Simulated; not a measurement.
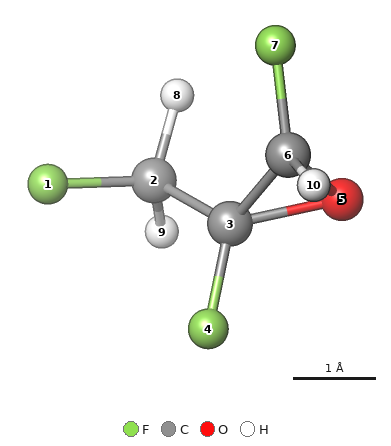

Figure 1. The starting structure (ball-and-stick view, seen at a tilt; atoms are numbered from 1 in the order of the input). Bond lengths as drawn: C–C 1.47 to 1.51 Å, C–F 1.36 to 1.38 Å, C–H 1.11 Å and C–O 1.41 to 1.42 Å.

## Geometry relaxation of C$_{3}$H$_{3}$F$_{3}$O

The run: geometry relaxation of C$_{3}$H$_{3}$F$_{3}$O. Method and program: RKS PBE0-D4/def2-TZVP.

The geometry: PBE-D4/def2-SVP start. Figures and captions count atoms from 1; the log counts them from 0 in places.

## Input file
```yaml
crystal:
  periodic: [false, false, false]
  atoms:
    - {symbol: F, position_ang: [-1.865770, 0.018084, 1.101082]}
    - {symbol: C, position_ang: [-1.120035, 0.559398, 0.074264]}
    - {symbol: C, position_ang: [-0.034000, -0.403721, -0.337119]}
    - {symbol: F, position_ang: [-0.526617, -1.591741, -0.778278]}
    - {symbol: O, position_ang: [1.021975, 0.124927, -1.118811]}
    - {symbol: C, position_ang: [1.340853, -0.357491, 0.171839]}
    - {symbol: F, position_ang: [1.710337, 0.588505, 1.069188]}
    - {symbol: H, position_ang: [-0.650358, 1.511131, 0.399924]}
    - {symbol: H, position_ang: [-1.778325, 0.755067, -0.802314]}
    - {symbol: H, position_ang: [1.985139, -1.255359, 0.223326]}
basis:
  gaussian: {orbitals: def2-TZVP}
hamiltonian: {xc: pbe0, dispersion: d4}
relax: {f_tol: 0.005, max_steps: 150}
```

Run on 4 threads of Intel Xeon @ 2.50GHz, 180 GiB of memory available, shared host.

Launch command:
```bash
dft run in.yaml --threads 4 --pin off --events-out ev --progress --plain --max-ram 10444MiB
```

## The program's output
```
Functional definition: PBE0
  name "PBE0"
  cite "Adamo & Barone, J. Chem. Phys. 110, 6158 (1999) doi:10.1063/1.478522"
  cite "Perdew, Burke & Ernzerhof, Phys. Rev. Lett. 77, 3865 (1996) doi:10.1103/PhysRevLett.77.3865"
  parent pbe
  parameter a = 0.25
  parameter kappa = 0.804
  parameter beta = 0.06672455060314922
  exchange = (1 - a)*pbe_x(kappa = kappa, mu = beta*pi^2/3) + a*exact_x
  correlation = pbe_c(beta = beta)
1291 factors; their error is unknown
mean field evaluation 1: about -13345.0990 eV, gradient 4.4e1 eV
mean field evaluation 2: about -13344.1047 eV, gradient 5.1e1 eV
mean field evaluation 4: about -13348.2229 eV, gradient 2.4e0 eV
mean field evaluation 8: about -13348.2291 eV, gradient 3.8e-2 eV
mean field evaluation 16: about -13348.2503 eV, gradient 2.8e-4 eV
mean field -13348.25030679 eV, -490.5391510056 hartree, gradient 2.3e-5 eV, S^2 0.000000; 0 other end points of the search recorded, 0 dependent functions left out
the calculation of the forces begins
reference -13348.25032974 eV, -490.5391518488 hartree; 28, 28 occupied and 207, 207 virtual orbitals, 1291 factors
relax step   1: F+E_penalty+E_count = -13348.39890342 eV  Δ(F+E_penalty+E_count) = +0.000e0 eV  max|allowed force component| = 7.793e-1 eV/Å  Δτ_max = 0.0000 Å  (29 SCF iters, accepted)
these checks for a lower state are left out or cut short: starts, cluster_reference, orbital_swaps, neighbouring_geometries, increment
1291 factors; their error is unknown
mean field -13348.29382660 eV, -490.5407503292 hartree, gradient 2.1e-5 eV, S^2 0.000000; 0 other end points of the search recorded, 0 dependent functions left out
the calculation of the forces begins
reference -13348.29384944 eV, -490.5407511683 hartree; 28, 28 occupied and 207, 207 virtual orbitals, 1291 factors
relax step   2: F+E_penalty+E_count = -13348.44284913 eV  Δ(F+E_penalty+E_count) = -4.395e-2 eV  max|allowed force component| = 3.633e-1 eV/Å  Δτ_max = 0.0181 Å  (32 SCF iters, accepted)
these checks for a lower state are left out or cut short: starts, cluster_reference, orbital_swaps, neighbouring_geometries, increment
1291 factors; their error is unknown
mean field evaluation 32: about -13348.2995 eV, gradient 2.2e-5 eV
mean field -13348.29945306 eV, -490.5409570978 hartree, gradient 2.2e-5 eV, S^2 0.000000; 0 other end points of the search recorded, 0 dependent functions left out
the calculation of the forces begins
reference -13348.29947584 eV, -490.5409579348 hartree; 28, 28 occupied and 207, 207 virtual orbitals, 1291 factors
relax step   3: F+E_penalty+E_count = -13348.44875523 eV  Δ(F+E_penalty+E_count) = -5.906e-3 eV  max|allowed force component| = 4.034e-2 eV/Å  Δτ_max = 0.0132 Å  (32 SCF iters, accepted)
these checks for a lower state are left out or cut short: starts, cluster_reference, orbital_swaps, neighbouring_geometries, increment
1291 factors; their error is unknown
mean field -13348.29960499 eV, -490.5409626810 hartree, gradient 2.3e-5 eV, S^2 0.000000; 0 other end points of the search recorded, 0 dependent functions left out
the calculation of the forces begins
reference -13348.29962778 eV, -490.5409635186 hartree; 28, 28 occupied and 207, 207 virtual orbitals, 1291 factors
relax step   4: F+E_penalty+E_count = -13348.44887876 eV  Δ(F+E_penalty+E_count) = -1.235e-4 eV  max|allowed force component| = 1.052e-2 eV/Å  Δτ_max = 0.0028 Å  (33 SCF iters, accepted)
these checks for a lower state are left out or cut short: starts, cluster_reference, orbital_swaps, neighbouring_geometries, increment
1291 factors; their error is unknown
mean field -13348.29964032 eV, -490.5409639794 hartree, gradient 2.3e-5 eV, S^2 0.000000; 0 other end points of the search recorded, 0 dependent functions left out
the calculation of the forces begins
reference -13348.29966312 eV, -490.5409648172 hartree; 28, 28 occupied and 207, 207 virtual orbitals, 1291 factors
relax step   5: F+E_penalty+E_count = -13348.44889676 eV  Δ(F+E_penalty+E_count) = -1.800e-5 eV  max|allowed force component| = 3.150e-3 eV/Å  Δτ_max = 0.0020 Å  (32 SCF iters, accepted)
1291 factors; their error is unknown
mean field evaluation 64: about -13348.2996 eV, gradient 5.9e-2 eV
```

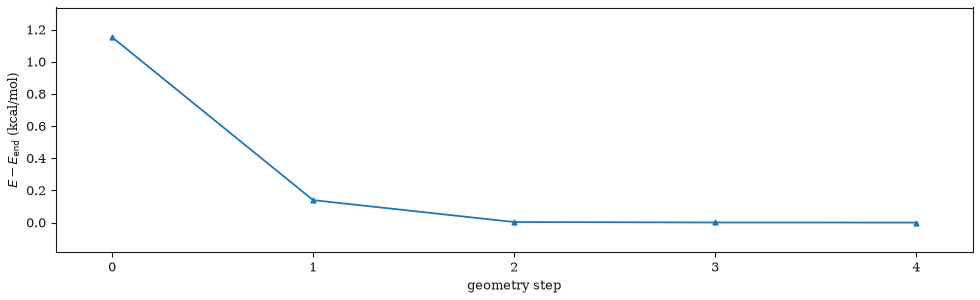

Figure 2. Progress of the relaxation, step by step (the first geometry is step 0 here and step 1 in the log).

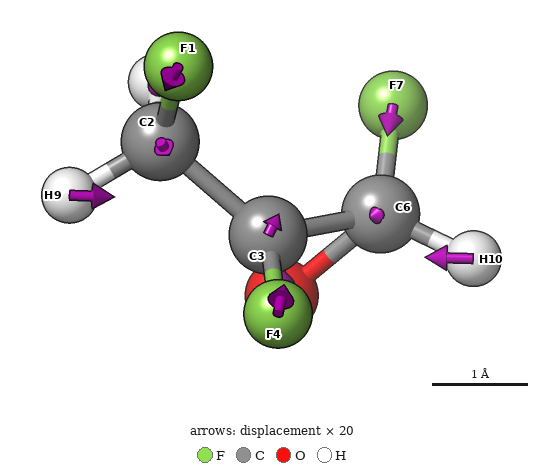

Figure 3. The starting structure with the displacements as pink arrows, magnified 20 times (ball-and-stick view, seen at a tilt). The two geometries are laid on each other by the best rigid fit. The energy falls by 1.15 kcal/mol in 4 geometry steps. Largest force component: 0.78 eV/Å at the start, 0.0032 eV/Å at the end. The atom that moves furthest after the best rigid fit is H10 (0.026 Å). By element the largest moves are H 0.026 Å, F 0.022 Å, O 0.021 Å, C 0.013 Å. Among the contacts that change: C2–H8 1.110 → 1.091 Å, O5–C6 1.414 → 1.397 Å, C3–C6 1.467 → 1.450 Å, C3–O5 1.416 → 1.400 Å. (Atoms are counted from 1 in the order of the input.)

```
mean field -13348.29964032 eV, -490.5409639794 hartree, gradient 2.3e-5 eV, S^2 0.000000; 1 other end points of the search recorded, 0 dependent functions left out
the calculation of the forces begins
reference -13348.29966312 eV, -490.5409648172 hartree; 28, 28 occupied and 207, 207 virtual orbitals, 1291 factors
Total energy: -13348.44891956 eV, -490.5464498902 hartree
Atom 0 at    -1.860125     0.025176     1.083540 Å, force    -0.001440    -0.000611    -0.001175 eV/Å
Atom 1 at    -1.108790     0.560118     0.067631 Å, force    -0.000060    -0.000053    -0.000332 eV/Å
Atom 2 at    -0.030786    -0.400679    -0.324789 Å, force    -0.003150     0.000896     0.000226 eV/Å
Atom 3 at    -0.516645    -1.575434    -0.766498 Å, force     0.000091    -0.000321     0.001712 eV/Å
Atom 4 at     1.009692     0.121731    -1.102504 Å, force     0.000871    -0.000323    -0.000928 eV/Å
Atom 5 at     1.332414    -0.359548     0.168976 Å, force     0.001898     0.001030    -0.002328 eV/Å
Atom 6 at     1.706193     0.577547     1.054908 Å, force     0.001033    -0.000975     0.000157 eV/Å
Atom 7 at    -0.658059     1.495357     0.403063 Å, force    -0.000467    -0.001124     0.000701 eV/Å
Atom 8 at    -1.758080     0.743980    -0.793681 Å, force     0.002349     0.000231     0.001007 eV/Å
Atom 9 at     1.967385    -1.239448     0.212456 Å, force    -0.001124     0.001251     0.000959 eV/Å
Dipole moment:     0.103290     0.069565    -0.050480 e Å
```

## Trajectory as extended XYZ (Å, eV, eV/Å), 5 frames, from step=1 to step=5
```
10
Properties=species:S:1:pos:R:3:forces:R:3 step=1 energy=-13348.39890
F    -1.8658    0.0181    1.1011    0.2605   0.1983  -0.3550
C    -1.1200    0.5594    0.0743    0.0644   0.3026  -0.3415
C    -0.0340   -0.4037   -0.3371    0.3814  -0.0550   0.0470
F    -0.5266   -1.5917   -0.7783    0.2905   0.5670   0.1697
O     1.0220    0.1249   -1.1188   -0.3125  -0.3523   0.7793
C     1.3409   -0.3575    0.1718   -0.1131  -0.1504  -0.2759
F     1.7103    0.5885    1.0692   -0.1859  -0.4020  -0.4407
H    -0.6504    1.5111    0.3999   -0.3003  -0.5474  -0.0784
H    -1.7783    0.7551   -0.8023    0.2857  -0.1516   0.5380
H     1.9851   -1.2554    0.2233   -0.3705   0.5907  -0.0425
10
Properties=species:S:1:pos:R:3:forces:R:3 step=2 energy=-13348.44285
F    -1.8581    0.0263    1.0896    0.0235   0.0473  -0.0591
C    -1.1137    0.5612    0.0673    0.0719   0.0589  -0.0689
C    -0.0321   -0.4028   -0.3256    0.1441   0.0112  -0.1137
F    -0.5205   -1.5810   -0.7716    0.1101   0.2145   0.0830
O     1.0133    0.1251   -1.1062   -0.1135  -0.1843   0.3633
C     1.3357   -0.3619    0.1724   -0.0736   0.0726  -0.1680
F     1.7077    0.5770    1.0640   -0.0678  -0.1538  -0.1540
H    -0.6573    1.5021    0.3969   -0.0849  -0.1603  -0.0307
H    -1.7696    0.7461   -0.7958    0.1113  -0.0574   0.1466
H     1.9779   -1.2432    0.2120   -0.1210   0.1513   0.0015
10
Properties=species:S:1:pos:R:3:forces:R:3 step=3 energy=-13348.44875
F    -1.8577    0.0265    1.0859    0.0055  -0.0052  -0.0026
C    -1.1079    0.5600    0.0681   -0.0012  -0.0080  -0.0052
C    -0.0307   -0.4001   -0.3265    0.0167  -0.0158   0.0004
F    -0.5160   -1.5751   -0.7677   -0.0066   0.0008  -0.0058
O     1.0111    0.1225   -1.1039   -0.0219  -0.0141   0.0403
C     1.3311   -0.3598    0.1690   -0.0019   0.0285  -0.0253
F     1.7020    0.5766    1.0563    0.0116   0.0093   0.0071
H    -0.6568    1.4952    0.4010    0.0049   0.0154   0.0081
H    -1.7578    0.7417   -0.7920   -0.0218   0.0122  -0.0188
H     1.9660   -1.2387    0.2129    0.0147  -0.0232   0.0018
10
Properties=species:S:1:pos:R:3:forces:R:3 step=4 energy=-13348.44888
F    -1.8587    0.0259    1.0846   -0.0041  -0.0020   0.0013
C    -1.1086    0.5602    0.0675    0.0012  -0.0021  -0.0004
C    -0.0307   -0.4006   -0.3251   -0.0053   0.0004  -0.0073
F    -0.5164   -1.5752   -0.7673   -0.0022  -0.0023   0.0007
O     1.0099    0.1222   -1.1026    0.0002  -0.0053   0.0105
C     1.3320   -0.3598    0.1692    0.0051   0.0094  -0.0093
F     1.7048    0.5769    1.0558    0.0047   0.0005   0.0020
H    -0.6577    1.4956    0.4017   -0.0003   0.0019   0.0015
H    -1.7588    0.7430   -0.7932    0.0011   0.0014  -0.0009
H     1.9673   -1.2394    0.2123   -0.0004  -0.0018   0.0018
10
Properties=species:S:1:pos:R:3:forces:R:3 step=5 energy=-13348.44890
F    -1.8601    0.0252    1.0835   -0.0014  -0.0006  -0.0012
C    -1.1088    0.5601    0.0676   -0.0001  -0.0001  -0.0003
C    -0.0308   -0.4007   -0.3248   -0.0032   0.0009   0.0002
F    -0.5166   -1.5754   -0.7665    0.0001  -0.0003   0.0017
O     1.0097    0.1217   -1.1025    0.0009  -0.0003  -0.0009
C     1.3324   -0.3595    0.1690    0.0019   0.0010  -0.0023
F     1.7062    0.5775    1.0549    0.0010  -0.0010   0.0002
H    -0.6581    1.4954    0.4031   -0.0005  -0.0011   0.0007
H    -1.7581    0.7440   -0.7937    0.0023   0.0002   0.0010
H     1.9674   -1.2394    0.2125   -0.0011   0.0013   0.0010
```

## Summary

- outcome: converged
- total energy: −13348.4489 eV
- mean-field energy: −13348.2997 eV
- dispersion energy: −0.1493 eV
- SCF solution under orbital rotations: stable
- largest force (length of the vector) at the end: 0.003 eV/Å
- dipole moment: 0.65 D
- wall time: 58 s (CPU time 2.9 min)
- peak memory: 0.65 GiB
